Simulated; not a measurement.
# Structure of PtSb₂

Geversite (PtSb₂), cubic, space group Pa3̄ (No. 205), with a = 6.463 Å. The picture shows the structure after relaxing cell and atoms with PBEsol.

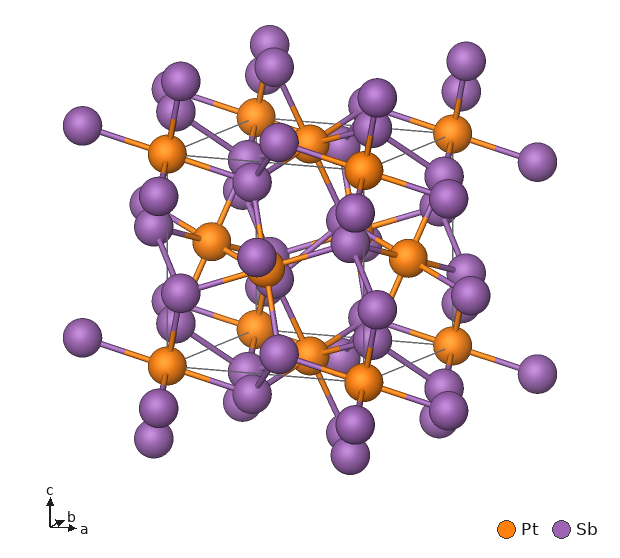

The frame is the conventional cell. Atoms beyond the cell are drawn where they complete the neighbours of those inside.

**How many Sb atoms surround each Pt, and how are they arranged?** Six Sb, at the corners of an octahedron, 2.68 Å away.

**And seen from Sb: to which atoms is it bound?** To three Pt and one Sb.

Run time: 69 s on 4 threads of Arm Neoverse V1, shared host (cell relaxation, PBEsol, Sb2Pt, 12 atoms, k-mesh 6×6×6, cutoff 420 eV).
